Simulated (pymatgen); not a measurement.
# X-ray and neutron powder patterns of C₂H₆O₂Se

C₂H₆O₂Se (space group C2/c, No. 15), with a = 8.812 Å, b = 8.448 Å, c = 6.990 Å and β = 120.2°. The two patterns below are simulations from the same structure, for Cu Kα radiation (1.5418 Å) and neutrons of 2.41 Å (without magnetic scattering). The axis d doesn’t depend on the wavelength, so lines of the same planes stand at the same place.

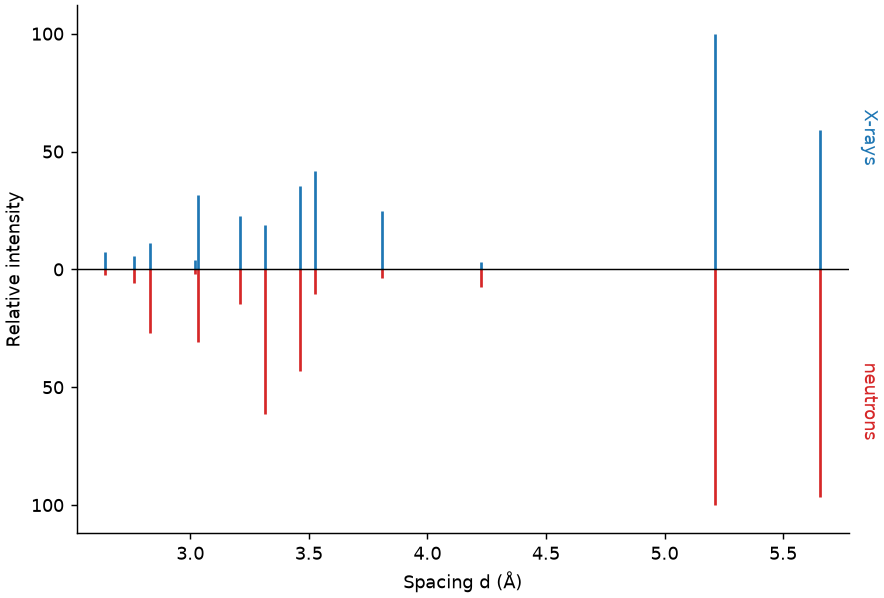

(111̄), at d = 5.214 Å, is the strongest line with both in the range shown. (202̄) goes from 19 % with X-rays to 61 % with neutrons. (111) goes from 42 % with X-rays to 10 % with neutrons. X-rays scatter from electrons, so Se with 34 of them outweighs H with 1, and the atoms' scattering falls off towards small d. Neutrons scatter from nuclei, without such a fall-off, and with scattering lengths that have nothing to do with the number of electrons: 8.0 fm for Se, 5.8 fm for O, 6.6 fm for C and −3.7 fm for H. The negative sign of H means a phase opposite to that of the other nuclei. The X-ray pattern was computed with B factors of 0.7 to 0.9 Å², the neutron pattern with B factors of 1.1 to 2.4 Å². Both patterns are scaled to their strongest line in the range shown; lines under about 2 % are missing.

Wall times of the underlying runs (pymatgen, H6C2SeO2), all on 1 thread of Arm Neoverse V2, shared host:

| run | wall time |
| --- | --- |
| X-ray powder pattern | 1.3 s |
| neutron powder pattern | 1.3 s |
